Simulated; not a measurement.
# SnO₂: the best doping with holes

Cassiterite (SnO₂) (space group P4₂/mnm, No. 136), with a = 4.738 Å and c = 3.187 Å, at 600 K. Bands from Quantum ESPRESSO (PBE and spin–orbit coupling, 8 × 8 × 12 k-points) were interpolated to a fine mesh. Transport follows from them with one relaxation time τ for all states and with bands that stay as they are when carriers are added.

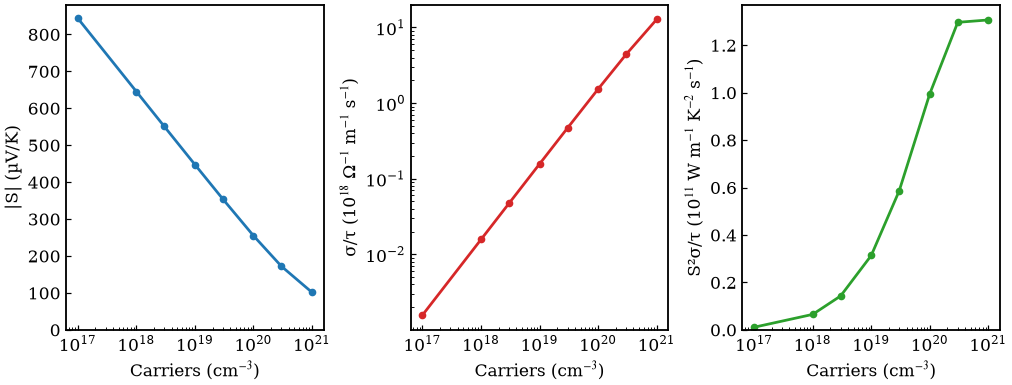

|S| falls with doping while the conductivity rises, so their combination S²σ has a best doping. Here S²σ/τ still rises at 10²¹ cm⁻³, the heaviest doping shown, where |S| is 102 µV/K. To turn this into a power factor one needs τ, which these bands don't give: with τ = 10 fs it would be 13 µW cm⁻¹ K⁻². Dopants may not dissolve in such amounts. Holes in wide-gap oxides tend to be trapped, so they may not conduct in bands at all.

Values given without a source come from calculations.

Measured cost of this study's runs, whether or not they are used above (Quantum ESPRESSO's pw.x, PBE, spin-orbit, SnO2, 6 atoms, cutoff 84 Ry), all on 4 MPI ranks of Arm Neoverse N1, shared host:

| run | k-mesh | dense mesh | wall time |
| --- | --- | --- | --- |
| SCF | 6×6×8 | – | 7.6 min |
| states at fixed density | 8×8×12 | 8×8×12 | 9.1 min |
| bands at fixed density | – | – | 8 min |

Each time is that of one step. Some steps read the files of earlier runs, which need not all be listed here.

[This study's Quantum ESPRESSO runs used version 7.5.]
